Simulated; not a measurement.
# Optical response of WS₂

Tungstenite (WS₂), space group P6₃/mmc (No. 194), with a = 3.146 Å and c = 12.692 Å. The run used PBEsol, for independent particles, on a mesh of 12 × 12 × 2 k-points with the bands interpolated in between, with Gaussian lines of 0.17 eV full width.

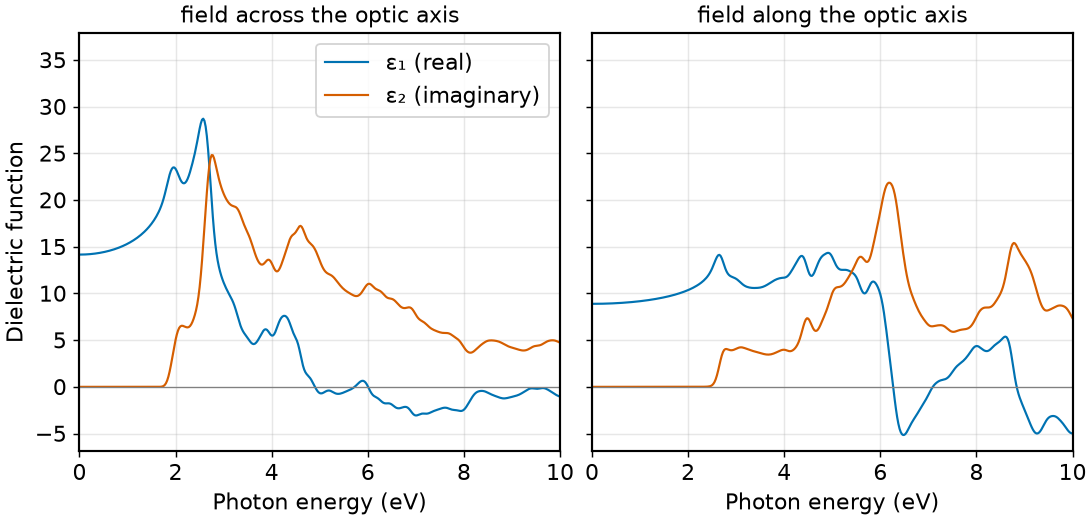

With the ions held still, the dielectric constant at zero frequency is 14.16 with the field across the optic axis; its root, 3.76, is the refractive index between the lattice vibrations and the gap. ε₂ is largest at 2.8 eV, where it reaches 24.8, with a further clear peak at 4.6 eV. ε₁ first turns negative at 4.9 eV. With the field along the optic axis, ε₁ starts from 8.89 (an index of 2.98). ε₂ is largest at 6.2 eV, where it reaches 21.9, with further clear peaks at 4.5 and 8.8 eV. ε₁ first turns negative at 6.3 eV. The smallest vertical gap is 1.86 eV.

Local fields are left out. The smallest gap of all, 1.10 eV, is indirect; the weak absorption that sets in there needs phonons and is missing here. PBEsol as a rule gives too small a gap, while the missing spin–orbit coupling, sizeable for W, as a rule widens it.

Values given without a source come from calculations.

Run time: 80 s on 4 threads of Intel Xeon at 2.50GHz (Skylake/Cascade Lake), shared host (SCF, optical response and bands, PBEsol, WS2, 6 atoms, k-mesh 8×8×2, cutoff 420 eV, dense mesh 12×12×2).
